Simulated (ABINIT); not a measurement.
# Bands of WN₂ along high-symmetry lines

WN₂ (space group P6̄m2, No. 187); a = 2.916 Å and c = 3.901 Å. These bands were computed with LDA in ABINIT (a plane-wave cutoff of 980 eV). Dots are the computed points. Zero is the top of the valence band.

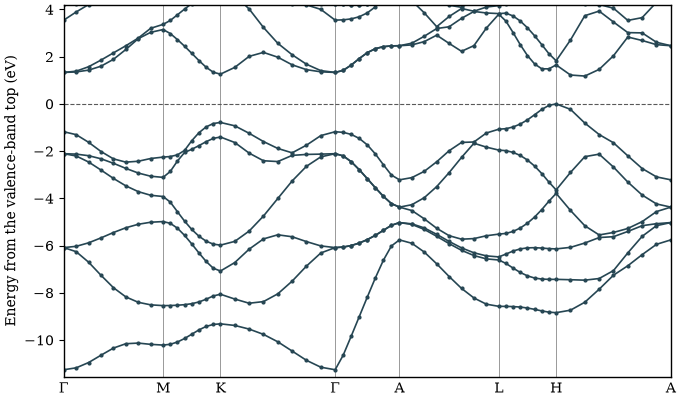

Along this path the valence-band top lies at H and the conduction-band bottom between H and A (about 25 % of the way from H). The gap between them is 1.18 eV and indirect; the smallest vertical gap is 1.45 eV, between H and A (about 12 % of the way from H). The top valence bands (6 of them) reach down to −11.3 eV. Gaps from LDA tend to fall short of measured ones, often by a third or more. No spin–orbit coupling is included, which for W changes the bands noticeably. The structure is taken as given: this run doesn't tell whether it is the form that the compound takes at room conditions.

| point | highest filled (eV) | lowest empty (eV) | difference (eV) |
| --- | --- | --- | --- |
| Γ | −1.18 | 1.33 | 2.51 |
| M | −2.25 | 3.15 | 5.40 |
| K | −0.79 | 1.26 | 2.05 |
| A | −3.22 | 2.46 | 5.68 |
| L | −1.07 | 3.80 | 4.87 |
| H | 0.00 | 1.65 | 1.65 |

Measured cost of this study's runs, whether or not they are used above (ABINIT, LDA, WN2, 3 atoms, cutoff 36 Ha), all on 1 thread of Arm Neoverse V1, shared host:

| run | k-mesh | wall time |
| --- | --- | --- |
| SCF | 9×9×6 | 51 s |
| bands | – | 39 s |

Each time is that of one step. Some steps read the files of earlier runs, which need not all be listed here.
